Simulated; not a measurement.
Single-point calculation, with input and output: CaVO₃

System: CaVO₃ (5 atoms in the cell).
Method: DFT PBE, scalar-relativistic, plane waves, PAW, spin-polarised.

The structure derives from a Materials Project entry. It belongs to a series of runs on one base structure; here: structure listed in a database for this formula (Pm-3m, No. 221). Figures and captions count atoms from 1; the log counts them from 0 in places.

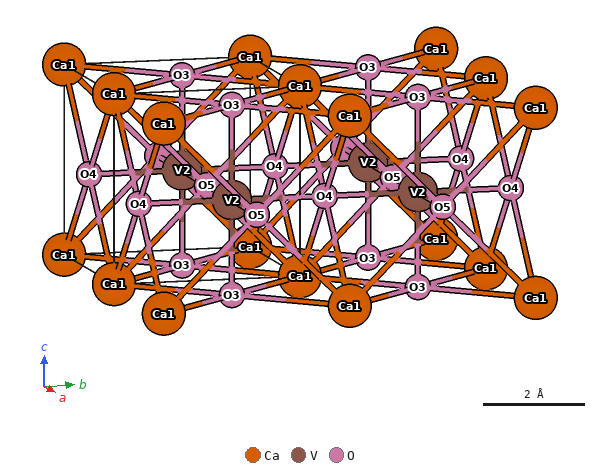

Fig. 1: The input geometry (ball-and-stick view of the cell of the calculation, repeated 2 × 2 × 1, seen slightly off an axis; atoms are numbered from 1 in the order of the input). An atom can appear more than once, as a periodic image.

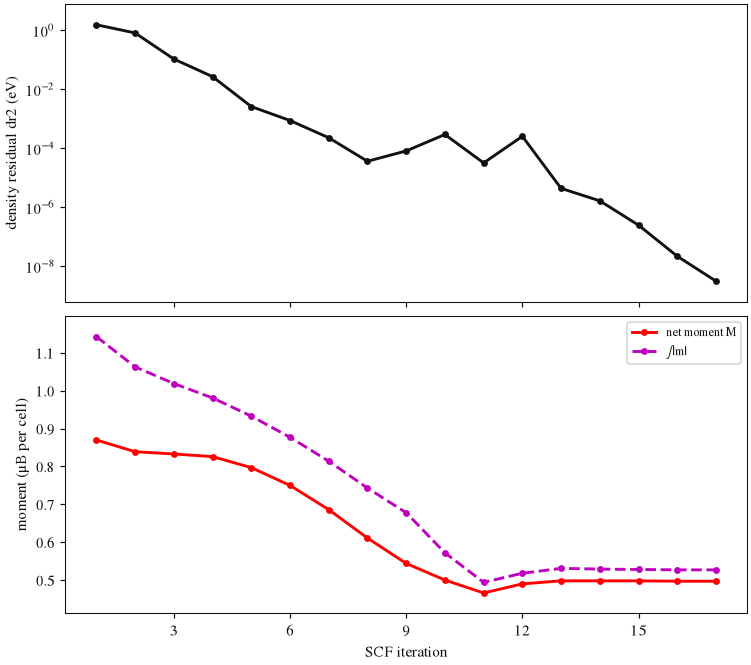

Fig. 2: Convergence of the self-consistent field: density residual dr2 and magnetic moment against the SCF iteration. The residual falls unevenly and jumps up by a factor of two or more 3 times on the way down. The net moment goes from 0.9 to 0.5 μB per cell.

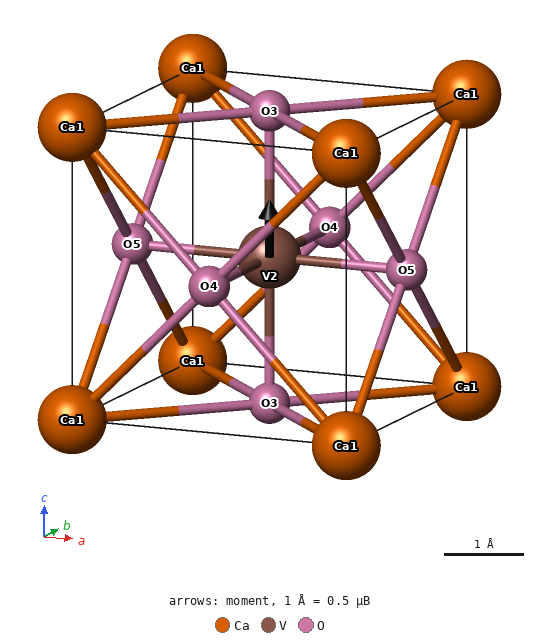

Fig. 3: Magnetic moments of the sites as black arrows (ball-and-stick view of the cell of the calculation, seen slightly off an axis; atoms are numbered from 1 in the order of the input); small moments hardly show. The run is collinear, so the axis drawn is arbitrary. Site moments: V2 (0.38 μB). They are counted near the atoms and needn't add up to the moment of the cell.

The input that produced these results follows, with the program's output.

### The input
```yaml
crystal:
  lattice:
    - [3.830406, 0.0, 0.0]
    - [0.0, 3.830406, 0.0]
    - [0.0, 0.0, 3.830406]
  atoms:
    - { symbol: Ca, position: [0.0, 0.0, 0.0] }
    - { symbol: V, position: [0.5, 0.5, 0.5], spin: 2.0 }
    - { symbol: O, position: [0.5, 0.5, 0.0] }
    - { symbol: O, position: [0.5, 0.0, 0.5] }
    - { symbol: O, position: [0.0, 0.5, 0.5] }
basis:
  ecutwfc: 420
kpoints:
  mp_grid: { grid: [6, 6, 6] }
hamiltonian:
  xc: pbe
scf:
  occupations: { method: gaussian, width: 0.1 }
  lower_state_search: "off"
output:
  forces: true
  stress: true
  eigenvalues: true
  populations: true
magnetization:
  spin_polarized: true
```

Command:
```bash
dft run input.yaml --threads 1 --pin off --max-ram 2560MiB --backend cpu --events-out ev --progress --plain --runs-dir out
```

### What the program printed
```
Engine: dft, x86_64-unknown-linux-gnu
Pseudopotentials: kind: paw
Pseudopotential: Ca, paw, valence charge 10, recommended cutoff 420 eV (normal), Ca.paw
Pseudopotential: V, paw, valence charge 13, recommended cutoff 420 eV (normal), V.paw
Pseudopotential: O, paw, valence charge 6, recommended cutoff 420 eV (normal), O.paw
Functional definition: PBE
  parameter kappa = 0.804
  parameter beta = 0.06672455060314922
  exchange = pbe_x(kappa = kappa, mu = beta*pi^2/3)
  correlation = pbe_c(beta = beta)
Crystal: 5 atoms, lattice volume = 56.200 Å³
Basis set: ecut = 420 eV, 1045 PW (Γ), exchange–correlation on 54×54×54 points (8 copies of the dense FFT grid, shifted against one another)
Bands: 27, of which v1, the nominal top of the filled ones, is band 21 counted from 1 (20 counted from 0)
Symmetry: 48 space group operations
Space group: Pm-3m (ITA 221), of the structure as read, at distance tolerance 3.8e-5 Å
Magnetic group: BNS 221.92 (UNI 1594), of the structure as read, at distance tolerance 3.8e-5 Å
k-points: 20 of 216
Non-local potential: Ca, projectors of the file, l = 0: 3, l = 1: 2, l = 2: 2
Non-local potential: V, projectors of the file, l = 0: 3, l = 1: 2, l = 2: 3, l = 3: 1
Non-local potential: O, projectors of the file, l = 0: 2, l = 1: 2, l = 2: 1
PAW form: soft (Blöchl's): semilocal exchange-correlation on the pseudo side does not see the compensation charge
PAW one-centre angular grid: Ca, 110 points (default); XC on 64 Gauss nodes
PAW one-centre angular grid: V, 590 points (default); XC on 64 Gauss nodes
PAW one-centre angular grid: O, 110 points (default); XC on 64 Gauss nodes
Initial density: superposition of atomic densities (chi_scale 0.1, normalization cell, long waves kept (reshape's long-wave potential 0.00 eV rms))
Starting moments: Σ|m| = 2 μB on 1 of 5 sites
Initial wavefunctions: pseudopotential atomic-orbital guess
Functional: x = pbe(κ = 0.804, μ = 0.2195149727645171), c = pbe(β = 0.06672455060314922)
SCF iter   1: F=—  HF=-6437.696693 eV  |F-HF|=—  |Δ(HF+E_count)|=         —  Δρ=5.23e-2 (↑5.03e-2 ↓5.23e-2)  dr2=1.55e0  dr2_m=9.58e-1  M=0.870 μB ∫|m|=1.143 μB  β_m=0.30  ethr=3.10e-3  ⟨swp⟩=6.1  Hψ=4818  notcnv=0
preconditioner: auto → Kerker (q_TF=auto, 2.589 Å⁻¹)  [metal: Δε(μ)=0.044 eV  Ē_g=13.168 eV  σ=0.100 eV  W_gap=0.24  n_scr=18 (ndim 8)  ℏωp=27.6 eV  f_vac=0.000  D(μ)=3.43/eV (n_scr^D=32)]
spin=Collinear: Kerker preconditioning applied to the charge; magnetization (m = ρ↑ − ρ↓) channel mixes plain (no charge-response kernel on spin).
SCF iter   2: F=—  HF=-6437.636439 eV  |F-HF|=—  |Δ(HF+E_count)|=   6.03e-2  Δρ=3.88e-2 (↑3.88e-2 ↓3.74e-2)  dr2=8.17e-1  dr2_m=5.58e-1  M=0.839 μB ∫|m|=1.063 μB  β_m=0.30  ethr=3.10e-3  ⟨swp⟩=2.0  Hψ=1593  notcnv=0  defer=37
SCF iter   3: F=—  HF=-6437.552449 eV  |F-HF|=—  |Δ(HF+E_count)|=   8.40e-2  Δρ=2.56e-2 (↑2.46e-2 ↓2.56e-2)  dr2=1.07e-1  dr2_m=2.99e-1  M=0.833 μB ∫|m|=1.019 μB  β_m=0.30  ethr=1.99e-3  ⟨swp⟩=3.2  Hψ=2565  notcnv=0  defer=40
SCF iter   4: F=—  HF=-6437.592795 eV  |F-HF|=—  |Δ(HF+E_count)|=   4.03e-2  Δρ=1.93e-2 (↑1.77e-2 ↓1.93e-2)  dr2=2.70e-2  dr2_m=1.66e-1  M=0.826 μB ∫|m|=0.981 μB  β_m=0.30  ethr=2.62e-4  ⟨swp⟩=2.5  Hψ=2259  notcnv=0  defer=43
SCF iter   5: F=—  HF=-6437.624274 eV  |F-HF|=—  |Δ(HF+E_count)|=   3.15e-2  Δρ=1.48e-2 (↑1.48e-2 ↓1.41e-2)  dr2=2.61e-3  dr2_m=1.07e-1  M=0.797 μB ∫|m|=0.933 μB  β_m=0.30  ethr=6.59e-5  ⟨swp⟩=2.3  Hψ=2074  notcnv=0  defer=43
SCF iter   6: F=—  HF=-6437.640417 eV  |F-HF|=—  |Δ(HF+E_count)|=   1.61e-2  Δρ=1.25e-2 (↑1.25e-2 ↓1.20e-2)  dr2=8.79e-4  dr2_m=7.71e-2  M=0.750 μB ∫|m|=0.877 μB  β_m=0.30  ethr=6.36e-6  ⟨swp⟩=2.1  Hψ=1690  notcnv=0  defer=43
SCF iter   7: F=—  HF=-6437.651192 eV  |F-HF|=—  |Δ(HF+E_count)|=   1.08e-2  Δρ=1.12e-2 (↑1.11e-2 ↓1.12e-2)  dr2=2.29e-4  dr2_m=6.40e-2  M=0.686 μB ∫|m|=0.814 μB  β_m=0.30  ethr=2.14e-6  ⟨swp⟩=2.0  Hψ=1865  notcnv=0  defer=43
SCF iter   8: F=—  HF=-6437.660095 eV  |F-HF|=—  |Δ(HF+E_count)|=   8.90e-3  Δρ=1.09e-2 (↑1.09e-2 ↓1.07e-2)  dr2=3.65e-5  dr2_m=6.01e-2  M=0.611 μB ∫|m|=0.743 μB  β_m=0.30  ethr=5.59e-7  ⟨swp⟩=2.0  Hψ=1892  notcnv=0  defer=43
Mixer restart at iter 8: flushing history
spin-set hold released at iteration 8 (site moments contracting): the magnetisation degrees of freedom join the quasi-Newton model from the next iteration; the mixer history was flushed
SCF iter   9: F=—  HF=-6437.668599 eV  |F-HF|=—  |Δ(HF+E_count)|=   8.50e-3  Δρ=1.04e-2 (↑1.04e-2 ↓1.03e-2)  dr2=8.18e-5  dr2_m=5.48e-2  M=0.544 μB ∫|m|=0.678 μB  β_m=0.12  ethr=8.91e-8  ⟨swp⟩=2.6  Hψ=1992  notcnv=0  defer=43
SCF iter  10: F=—  HF=-6437.688906 eV  |F-HF|=—  |Δ(HF+E_count)|=   2.03e-2  Δρ=3.32e-3 (↑3.32e-3 ↓2.72e-3)  dr2=2.95e-4  dr2_m=4.67e-3  M=0.500 μB ∫|m|=0.572 μB  β_m=0.39  ethr=8.91e-8  ⟨swp⟩=3.0  Hψ=2285  notcnv=0  defer=43
SCF iter  11: F=—  HF=-6437.688763 eV  |F-HF|=—  |Δ(HF+E_count)|=   1.43e-4  Δρ=2.65e-3 (↑2.65e-3 ↓2.47e-3)  dr2=3.21e-5  dr2_m=3.37e-3  M=0.466 μB ∫|m|=0.494 μB  β_m=0.69  ethr=8.91e-8  ⟨swp⟩=3.0  Hψ=2226  notcnv=0  defer=42
SCF iter  12: F=—  HF=-6437.690135 eV  |F-HF|=—  |Δ(HF+E_count)|=   1.37e-3  Δρ=1.47e-3 (↑1.23e-3 ↓1.47e-3)  dr2=2.56e-4  dr2_m=8.86e-4  M=0.490 μB ∫|m|=0.518 μB  β_m=0.83  ethr=7.84e-8  ⟨swp⟩=2.4  Hψ=1962  notcnv=0  defer=43
SCF iter  13: F=—  HF=-6437.690453 eV  |F-HF|=—  |Δ(HF+E_count)|=   3.18e-4  Δρ=1.95e-4 (↑1.95e-4 ↓1.54e-4)  dr2=4.40e-6  dr2_m=1.45e-5  M=0.498 μB ∫|m|=0.531 μB  β_m=0.80  ethr=7.84e-8  ⟨swp⟩=2.3  Hψ=1872  notcnv=0  defer=43
SCF iter  14: F=—  HF=-6437.691241 eV  |F-HF|=—  |Δ(HF+E_count)|=   7.89e-4  Δρ=1.31e-4 (↑1.20e-4 ↓1.31e-4)  dr2=1.66e-6  dr2_m=7.73e-6  M=0.498 μB ∫|m|=0.529 μB  β_m=0.90  ethr=1.07e-8  ⟨swp⟩=2.3  Hψ=1890  notcnv=0  defer=43
SCF iter  15: F=—  HF=-6437.691245 eV  |F-HF|=—  |Δ(HF+E_count)|=   3.38e-6  Δρ=4.25e-5 (↑3.68e-5 ↓4.25e-5)  dr2=2.49e-7  dr2_m=7.81e-7  M=0.498 μB ∫|m|=0.528 μB  β_m=0.95  ethr=4.06e-9  ⟨swp⟩=2.1  Hψ=1635  notcnv=0  defer=43
iter 16 did not close the SCF: its close was put off for a magnetic moment that had not settled (scf_convergence_deferred on its scf_iter line)
SCF iter  16: F=-6437.691245 eV  HF=-6437.691245 eV  |F-HF|=5.64e-9  |Δ(HF+E_count)|=   3.63e-7  Δρ=3.93e-6 (↑2.88e-6 ↓3.93e-6)  dr2=2.20e-8  dr2_m=1.81e-9  M=0.497 μB ∫|m|=0.527 μB  β_m=0.98  ethr=2.44e-10  ⟨swp⟩=7.6  Hψ=4250  notcnv=0
SCF iter  17: F=-6437.691245 eV  HF=-6437.691245 eV  |F-HF|=1.67e-9  |Δ(HF+E_count)|=   1.58e-9  Δρ=9.39e-7 (↑9.39e-7 ↓7.93e-7)  dr2=3.15e-9  dr2_m=1.90e-11  M=0.497 μB ∫|m|=0.527 μB  ethr=5.36e-11  ⟨swp⟩=1.7  Hψ=2895  notcnv=0
SCF 1 converged in 17 iterations: F = -6437.691245 eV  dr2 = 3.15e-9
  greatest PAW one-centre occupation: 1.000 electrons in one spin orbital (limit 2), on the V atom at site 1 (counted from 0), in its partial waves of l = 0
SCF converged after 17 iterations
Magnetization: 0.4975 μB (20.7487 up, 20.2513 down)
Absolute magnetization: 0.5277 μB (∫|ρ↑−ρ↓|, with the PAW one-centre terms)
Spin contamination: 0.0035 ħ² per cell (⟨S²⟩ above its minimum at these occupations)
Per-site moments (μB) at R_I (Å): [(0.001921411339662166, 1.1172587486352759), (0.37977710896831834, 0.7900212375), (-0.004115747132611447, 0.7900212375), (-0.004115747132611703, 0.7900212375), (-0.004115747132611522, 0.7900212375)]
Free energy (F): -6437.691245 eV
Harris-Foulkes:  -6437.691245 eV  (|F-HF|=1.67e-9)
Internal energy: -6437.682983 eV  (E = F + TS)
E sigma→0 (E₀):  -6437.687114 eV
Entropy (-TS):   -0.008262 eV (-1.652 meV/atom)
Fermi energy:    11.441793 eV
--- Per-component energies (eV) ---
  E_band       = -312.643038
  E_kinetic    = 1139.227582
  E_local      = -2742.990394  (includes V_loc(G=0)·N_el)
  E_nonlocal   = 156.123618
  E_hartree    = 1059.805216
  E_xc         = -490.826138
  E_vxc        = -621.430714  (∫ρ·V_xc dr)
  E_paw        = -2441.455715  (= ΣΔE_a)
  E_vpaw       = -363.189278  (= ΣTr[D̂ρ^β])
  E_aug_tail   = 0.007643  (compensation charges beyond the density's cutoff)
  E_ewald      = -3117.574795
  E_smearing   = -0.008262  (= −TS)
  E_closure    = 0.000000  (closes the sum)
  Σ components = -6437.691245   (vs F -6437.691245, Δ=0.00e0)
--- Forces (eV/Å), atoms counted from 1 ---
  atom   1  Ca    -0.00000000     0.00000000    -0.00000000
  atom   2  V     -0.00000000    -0.00000000     0.00000000
  atom   3  O      0.00000000    -0.00000000     0.00000000
  atom   4  O      0.00000000    -0.00000000     0.00000000
  atom   5  O      0.00000000     0.00000000     0.00000000
  max |Σ_I F_I| component: 3.63e-29 eV/Å
--- Stress (GPa, compression-positive) ---
       -4.196370       0.000000      -0.000000
        0.000000      -4.196370       0.000000
        0.000000       0.000000      -4.196370
  P = ⅓ Tr σ = -4.1964 GPa (-41.964 kbar)
--- Band table (eV; the first three rows and the last of 40) ---
  k-point 0 ↑: bands = ["-54.6318", "-29.6955", "-28.4609", "-28.4609", "-28.4609", "-10.6551", "-10.6551", "-10.6551", "-8.4148", "-7.1351", "-7.1351", "6.0159", "6.0159", "6.0159", "8.2582", "8.2582", "8.2582", "8.9491", "8.9491", "8.9491", "10.2640", "10.2640", "10.2640", "12.6457", "12.6457", "14.3424", "14.3424"]
  k-point 1 ↑: bands = ["-54.6317", "-29.6942", "-28.4686", "-28.4605", "-28.4605", "-10.7377", "-10.6517", "-10.6517", "-8.2397", "-7.1247", "-7.0861", "5.6889", "6.0386", "6.0386", "7.8028", "7.8028", "8.0311", "8.1157", "8.7858", "8.7858", "10.2916", "10.9279", "10.9279", "12.6528", "13.4605", "14.6532", "14.7151"]
  k-point 2 ↑: bands = ["-54.6314", "-29.6917", "-28.4838", "-28.4596", "-28.4596", "-10.8857", "-10.6448", "-10.6448", "-7.8682", "-7.1038", "-7.0136", "5.0122", "6.1411", "6.1411", "7.0523", "7.0676", "7.0676", "7.6372", "8.6660", "8.6660", "10.3483", "11.8428", "11.8428", "12.6619", "14.5476", "15.3533", "15.4238"]
  k-point 19 ↓: bands = ["-54.1258", "-29.6728", "-27.9987", "-27.9987", "-27.9987", "-10.7392", "-10.7392", "-10.7392", "-6.9159", "-6.9159", "-6.9159", "4.2989", "4.9439", "4.9439", "4.9956", "4.9956", "4.9956", "9.4578", "9.4578", "9.4578", "13.2348", "13.2348", "13.2348", "15.4016", "15.4016", "15.4016", "16.6949"]
--- Löwdin populations: 5 sites ---
  site symbol       q [e]    m [muB]
     0     Ca      8.2778     0.0008
     1      V     11.8182     0.5101
     2      O      6.8575    -0.0069
     3      O      6.8575    -0.0069
     4      O      6.8575    -0.0069
  spilling = 0.008082 (of n_electrons = 41.000000)
```

### File populations.tsv
```
# site	symbol	l	j	q_up	q_dn
# orbitals = lowdin
# n_electrons = 41.000000
# spilling = 0.008082
0	Ca	0_3S	-	0.992883	0.992841
0	Ca	0_4S	-	0.152070	0.151387
0	Ca	1_3P	-	2.994354	2.994297
1	V	0_3S	-	0.992924	0.992958
1	V	0_4S	-	0.209806	0.206996
1	V	1_3P	-	2.994090	2.994223
1	V	2_3D	-	1.967344	1.459898
2	O	0_2S	-	0.899043	0.899277
2	O	1_2P	-	2.526294	2.532915
3	O	0_2S	-	0.899043	0.899277
3	O	1_2P	-	2.526294	2.532915
4	O	0_2S	-	0.899043	0.899277
4	O	1_2P	-	2.526294	2.532915
```

### Key numbers

| quantity | value |
| --- | --- |
| outcome | converged |
| space group (tolerance 0.01 Å) | Pm-3m (221) |
| electrons treated | 41 |
| free energy | −6437.6912 eV |
| Fermi energy | 11.442 eV |
| gap on the k-point mesh | none (metallic) |
| net moment of the cell | 0.50 μB |
| integrated absolute moment | 0.53 μB |
| pressure | −4.20 GPa |
| largest force (length of the vector) | under 0.001 eV/Å |
| hardware | 1 thread of Intel Xeon (Sapphire Rapids), 16 GiB of memory available, shared host |
| wall time | 6.2 s |
| peak memory | 0.41 GiB |
